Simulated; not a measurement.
# AlBFH₄NO: one molecule under many settings

Aim: run AlBFH₄NO under a spread of inputs, and see what each costs and gives.

Method: the settings change from run to run; program: unnamed code, Gaussian basis.

### Step 1. The molecule

An earlier PBE0-D4 in a triple-zeta def2 set relaxation fixed the geometry.

9 atoms, charge 0, spin multiplicity 1.

Atoms are counted from 1 here; the program's logs count them from 0.

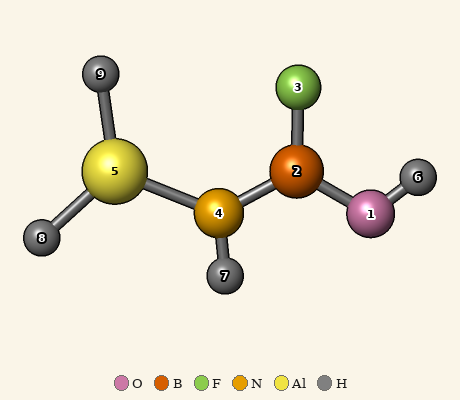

The geometry (oxygen pink, boron orange, fluorine green, nitrogen amber, aluminium yellow, hydrogen grey); atoms are numbered from 1 in the order of the file.

Geometry (Å):

```xyz
9

O     1.5445    1.1029   -1.2802
B     0.4302    0.7711   -0.5685
F    -0.5695    1.6683   -0.4772
N     0.3032   -0.4840    0.0699
Al   -1.0477   -1.1405    1.0493
H     1.4915    1.9841   -1.6571
H     1.1119   -1.0759   -0.0654
H    -0.8381   -2.6041    1.6141
H    -2.3374   -0.2680    1.2979
```

### Step 2. B3LYP5/def2-mTZVPP

Options: multiplicity 3.

File in.yaml:

```yaml
crystal:
  periodic: [false, false, false]
  atoms:
    - {symbol: O, position_ang: [1.544528, 1.102875, -1.280216]}
    - {symbol: B, position_ang: [0.430166, 0.771050, -0.568523]}
    - {symbol: F, position_ang: [-0.569544, 1.668285, -0.477207]}
    - {symbol: N, position_ang: [0.303230, -0.484016, 0.069926]}
    - {symbol: Al, position_ang: [-1.047719, -1.140487, 1.049326]}
    - {symbol: H, position_ang: [1.491508, 1.984059, -1.657102]}
    - {symbol: H, position_ang: [1.111934, -1.075882, -0.065400]}
    - {symbol: H, position_ang: [-0.838126, -2.604089, 1.614106]}
    - {symbol: H, position_ang: [-2.337379, -0.267992, 1.297890]}
basis:
  gaussian: {orbitals: def2-mTZVPP}
magnetization: {spin_polarized: true, initial_magnetization: 2}
hamiltonian: {xc: {name: B3LYP5}}
output: {forces: true}
```

Launch:

```sh
$ dft run in.yaml --threads 2 --pin off --events-out ev --progress --plain --max-ram 4352MiB
```

Standard output, shortened:

```text
Functional definition: B3LYP5
  name "B3LYP5"
  cite "Stephens, Devlin, Chabalowski & Frisch, J. Phys. Chem. 98, 11623 (1994) doi:10.1021/j100096a001"
  cite "Becke, Phys. Rev. A 38, 3098 (1988) doi:10.1103/PhysRevA.38.3098"
  cite "Lee, Yang & Parr, Phys. Rev. B 37, 785 (1988) doi:10.1103/PhysRevB.37.785"
  cite "Vosko, Wilk & Nusair, Can. J. Phys. 58, 1200 (1980) doi:10.1139/p80-159"
[...]
1111 factors; their error is unknown
[...]
mean field -13590.86886609 eV, -499.4552186070 hartree, gradient 1.6e-5 eV, S^2 2.005562; 3 other end points of the search recorded, 0 dependent functions left out
[...]
reference -13590.86913134 eV, -499.4552283548 hartree; 24, 22 occupied and 109, 111 virtual orbitals, 1111 factors
Total energy: -13590.86913134 eV, -499.4552283548 hartree
Atom 0 at     1.544528     1.102875    -1.280216 Å, force     0.045513    -0.345284     0.134704 eV/Å
Atom 1 at     0.430166     0.771050    -0.568523 Å, force    -0.025947     0.644533    -0.613980 eV/Å
Atom 2 at    -0.569544     1.668285    -0.477207 Å, force    -0.052345    -0.127919     0.089604 eV/Å
Atom 3 at     0.303230    -0.484016     0.069926 Å, force     1.239660     0.444670    -0.955741 eV/Å
Atom 4 at    -1.047719    -1.140487     1.049326 Å, force    -1.071110    -0.593795     0.810153 eV/Å
Atom 5 at     1.491508     1.984059    -1.657102 Å, force     0.046407     0.252026    -0.109522 eV/Å
Atom 6 at     1.111934    -1.075882    -0.065400 Å, force     0.370394    -0.011539     0.261883 eV/Å
Atom 7 at    -0.838126    -2.604089     1.614106 Å, force    -0.169296    -0.499762     0.056843 eV/Å
Atom 8 at    -2.337379    -0.267992     1.297890 Å, force    -0.383275     0.237071     0.326056 eV/Å
Dipole moment:     0.459971     0.189902    -0.314806 e Å
```

Run time: 11 s. Hardware: 2 threads of Arm Neoverse V1, shared host.

Largest force 1.627 eV/Å, dipole 2.83 D, ⟨S²⟩ 2.006.

### Step 3. LC-wPBE/def2-TZVPP

Changes to in.yaml since step 2:

```diff
@@ -13,5 +13,4 @@
 basis:
-  gaussian: {orbitals: def2-mTZVPP}
-magnetization: {spin_polarized: true, initial_magnetization: 2}
-hamiltonian: {xc: {name: B3LYP5}}
+  gaussian: {orbitals: def2-TZVPP}
+hamiltonian: {xc: {name: LC-wPBE}}
 output: {forces: true}
```

Launched as before.

Standard output, shortened:

```text
Functional definition: LC-wPBE
  name "LC-wPBE"
  cite "Vydrov & Scuseria, J. Chem. Phys. 125, 234109 (2006) doi:10.1063/1.2409292"
  cite "Heyd & Scuseria, J. Chem. Phys. 120, 7274 (2004) doi:10.1063/1.1668634"
  cite "Ernzerhof & Perdew, J. Chem. Phys. 109, 3313 (1998) doi:10.1063/1.476928"
  cite "Perdew, Burke & Ernzerhof, Phys. Rev. Lett. 77, 3865 (1996) doi:10.1103/PhysRevLett.77.3865"
  parent pbe
[...]
1136 factors; their error is unknown
391 factors; integrals over basis functions are off by at most 3.4e-5 eV
[...]
mean field -13594.09601343 eV, -499.5738140842 hartree, gradient 2.6e-5 eV, S^2 0.000000; 0 other end points of the search recorded, 0 dependent functions left out
[...]
reference -13594.09601344 eV, -499.5738140845 hartree; 23, 23 occupied and 199, 199 virtual orbitals, 1136 factors
Total energy: -13594.09601344 eV, -499.5738140845 hartree
Atom 0 at     1.544528     1.102875    -1.280216 Å, force    -0.007497     0.134113    -0.057692 eV/Å
Atom 1 at     0.430166     0.771050    -0.568523 Å, force     0.066829    -0.209551     0.062361 eV/Å
Atom 2 at    -0.569544     1.668285    -0.477207 Å, force    -0.091306     0.119287    -0.008696 eV/Å
Atom 3 at     0.303230    -0.484016     0.069926 Å, force     0.000296    -0.061124     0.027802 eV/Å
Atom 4 at    -1.047719    -1.140487     1.049326 Å, force     0.014507     0.018215    -0.015711 eV/Å
Atom 5 at     1.491508     1.984059    -1.657102 Å, force     0.028137    -0.070244     0.018039 eV/Å
Atom 6 at     1.111934    -1.075882    -0.065400 Å, force    -0.052718     0.048125     0.004533 eV/Å
Atom 7 at    -0.838126    -2.604089     1.614106 Å, force    -0.022859     0.078921    -0.024622 eV/Å
Atom 8 at    -2.337379    -0.267992     1.297890 Å, force     0.064611    -0.057742    -0.006014 eV/Å
Dipole moment:     0.146104    -0.026089    -0.061458 e Å
```

Run time: 4.4 s. Hardware: 2 threads of Arm Neoverse V1, shared host.

Largest force 0.229 eV/Å, dipole 0.77 D.

### Step 4. RPBE/def2-TZVPP

This run has multiplicity 3, coordinates scaled by 1.05, a grid of angular degree 23, D4 dispersion.

File in.yaml:

```yaml
crystal:
  periodic: [false, false, false]
  atoms:
    - {symbol: O, position_ang: [1.621754, 1.158018, -1.344227]}
    - {symbol: B, position_ang: [0.451674, 0.809602, -0.596949]}
    - {symbol: F, position_ang: [-0.598021, 1.751699, -0.501067]}
    - {symbol: N, position_ang: [0.318391, -0.508217, 0.073422]}
    - {symbol: Al, position_ang: [-1.100105, -1.197511, 1.101792]}
    - {symbol: H, position_ang: [1.566083, 2.083261, -1.739957]}
    - {symbol: H, position_ang: [1.167531, -1.129676, -0.068670]}
    - {symbol: H, position_ang: [-0.880032, -2.734293, 1.694811]}
    - {symbol: H, position_ang: [-2.454248, -0.281392, 1.362784]}
basis:
  gaussian: {orbitals: def2-TZVPP, final_grid: {core_spheres: 8, valence_spheres: 7, degree: 23}}
magnetization: {spin_polarized: true, initial_magnetization: 2}
hamiltonian: {xc: {name: RPBE}, dispersion: d4}
```

Launched as before.

Standard output:

```text
Functional definition: RPBE
  name "RPBE"
  cite "Hammer, Hansen & Nørskov, Phys. Rev. B 59, 7413 (1999) doi:10.1103/PhysRevB.59.7413"
  cite "Perdew, Burke & Ernzerhof, Phys. Rev. Lett. 77, 3865 (1996) doi:10.1103/PhysRevLett.77.3865"
  parameter kappa = 0.804
  parameter beta = 0.06672455060314922
  exchange = rpbe_x(kappa = kappa, mu = beta*pi^2/3)
  correlation = pbe_c(beta = beta)
1136 factors; their error is unknown
mean field evaluation 1: about -13574.9712 eV, gradient 6.7e1 eV
mean field evaluation 2: about -13258.5599 eV, gradient 1.9e2 eV
mean field evaluation 4: about -13575.6839 eV, gradient 5.5e1 eV
mean field evaluation 8: about -13592.5890 eV, gradient 1.3e1 eV
mean field evaluation 16: about -13594.2962 eV, gradient 1.1e-1 eV
mean field evaluation 32: about -13587.6782 eV, gradient 2.3e1 eV
mean field -13594.28641441 eV, -499.5808111913 hartree, gradient 1.3e-5 eV, S^2 2.004033; 4 other end points of the search recorded, 0 dependent functions left out
reference -13594.28646746 eV, -499.5808131410 hartree; 24, 22 occupied and 198, 200 virtual orbitals, 1136 factors
Total energy: -13594.84733096 eV, -499.6014244942 hartree
```

Wall time 14 s (2 threads of Arm Neoverse V1, shared host); peak memory 0.56 GiB.

⟨S²⟩ 2.004.

### Step 5. SVWN5/aug-cc-pVTZ

Set apart from the defaults: charge +1, multiplicity 2, coordinates scaled by 1.05, the search for lower states set to light.

Changes to in.yaml since step 4:

```diff
@@ -13,4 +13,6 @@
 basis:
-  gaussian: {orbitals: def2-TZVPP, final_grid: {core_spheres: 8, valence_spheres: 7, degree: 23}}
-magnetization: {spin_polarized: true, initial_magnetization: 2}
-hamiltonian: {xc: {name: RPBE}, dispersion: d4}
+  gaussian: {orbitals: aug-cc-pVTZ}
+total_charge: 1
+magnetization: {spin_polarized: true, initial_magnetization: 1}
+hamiltonian: {xc: {name: SVWN5}}
+scf: {lower_state_search: light}
```

Same command.

Standard output:

```text
Functional definition: SVWN5
  name "SVWN5"
  cite "Dirac, Proc. Camb. Phil. Soc. 26, 376 (1930) doi:10.1017/S0305004100016108"
  cite "Slater, Phys. Rev. 81, 385 (1951) doi:10.1103/PhysRev.81.385"
  cite "Vosko, Wilk & Nusair, Can. J. Phys. 58, 1200 (1980) doi:10.1139/p80-159"
  exchange = slater_x
  correlation = vwn5_c
1473 factors; their error is unknown
mean field evaluation 1: about -13479.3384 eV, gradient 9.2e1 eV
mean field evaluation 2: about -13104.3753 eV, gradient 2.1e2 eV
mean field evaluation 4: about -13501.7429 eV, gradient 3.6e1 eV
mean field evaluation 8: about -13508.4459 eV, gradient 1.0e1 eV
mean field evaluation 16: about -13509.5183 eV, gradient 4.2e-1 eV
mean field evaluation 32: about -13509.4937 eV, gradient 1.7e-1 eV
mean field -13509.49390036 eV, -496.4647437744 hartree, gradient 2.1e-5 eV, S^2 0.753369; 4 other end points of the search recorded, 0 dependent functions left out
reference -13509.49395253 eV, -496.4647456917 hartree; 23, 22 occupied and 303, 304 virtual orbitals, 1473 factors
Total energy: -13509.49395253 eV, -496.4647456917 hartree
```

Wall time 19 s (2 threads of Arm Neoverse V1, shared host); peak memory 1.4 GiB.

⟨S²⟩ 0.753.

### Step 6. B2GP-PLYP/6-31G

Options: finite nuclei, high accuracy.

File in.yaml:

```yaml
crystal:
  periodic: [false, false, false]
  atoms:
    - {symbol: O, position_ang: [1.544528, 1.102875, -1.280216]}
    - {symbol: B, position_ang: [0.430166, 0.771050, -0.568523]}
    - {symbol: F, position_ang: [-0.569544, 1.668285, -0.477207]}
    - {symbol: N, position_ang: [0.303230, -0.484016, 0.069926]}
    - {symbol: Al, position_ang: [-1.047719, -1.140487, 1.049326]}
    - {symbol: H, position_ang: [1.491508, 1.984059, -1.657102]}
    - {symbol: H, position_ang: [1.111934, -1.075882, -0.065400]}
    - {symbol: H, position_ang: [-0.838126, -2.604089, 1.614106]}
    - {symbol: H, position_ang: [-2.337379, -0.267992, 1.297890]}
basis:
  gaussian: {orbitals: 6-31G, nuclear_model: gaussian}
hamiltonian: {xc: {name: B2GP-PLYP}}
accuracy: high
output: {forces: true}
```

Launched as before.

Standard output, shortened:

```text
Functional definition: B2GP-PLYP
  name "B2GP-PLYP"
  cite "Karton, Tarnopolsky, Lamère, Schatz & Martin, J. Phys. Chem. A 112, 12868 (2008) doi:10.1021/jp801805p"
  cite "Becke, Phys. Rev. A 38, 3098 (1988) doi:10.1103/PhysRevA.38.3098"
  cite "Lee, Yang & Parr, Phys. Rev. B 37, 785 (1988) doi:10.1103/PhysRevB.37.785"
[...]
1416 factors; integrals over basis functions are off by at most 3.5e-9 eV
[...]
mean field -13574.15306670 eV, -498.8409243099 hartree, gradient 4.4e-8 eV, S^2 0.000000; 0 other end points of the search recorded, 0 dependent functions left out
9 core orbitals not correlated: weight in the atoms' cores, before any rotation towards them, 1.000 or more for the frozen orbitals, at most 0.000 for the correlated occupied ones
reference -13574.15308636 eV, -498.8409250324 hartree; 14, 14 occupied and 34, 34 virtual orbitals, 1416 factors
second order -13.93061819 eV of doubles, -0.00000000 eV of singles
[...]
Total energy: -13579.16810891 eV, -499.0252237117 hartree
Atom 0 at     1.544528     1.102875    -1.280216 Å, force     0.465406     0.087160    -0.273736 eV/Å
Atom 1 at     0.430166     0.771050    -0.568523 Å, force     0.532768    -1.670884     0.497484 eV/Å
Atom 2 at    -0.569544     1.668285    -0.477207 Å, force    -1.437887     1.400635     0.080969 eV/Å
Atom 3 at     0.303230    -0.484016     0.069926 Å, force     0.494888    -0.049613    -0.225964 eV/Å
Atom 4 at    -1.047719    -1.140487     1.049326 Å, force    -0.452719    -0.120737     0.282669 eV/Å
Atom 5 at     1.491508     1.984059    -1.657102 Å, force     0.385444     0.535471    -0.438809 eV/Å
Atom 6 at     1.111934    -1.075882    -0.065400 Å, force     0.149192    -0.088805    -0.034226 eV/Å
Atom 7 at    -0.838126    -2.604089     1.614106 Å, force     0.047565    -0.210442     0.072478 eV/Å
Atom 8 at    -2.337379    -0.267992     1.297890 Å, force    -0.184657     0.117215     0.039136 eV/Å
Dipole moment:     0.130987    -0.011903    -0.060360 e Å
```

It took 9.5 s on 2 threads of Arm Neoverse V1, shared host.

Largest force 2.009 eV/Å, dipole 0.70 D.

(Part 1 of 2 ends here.)
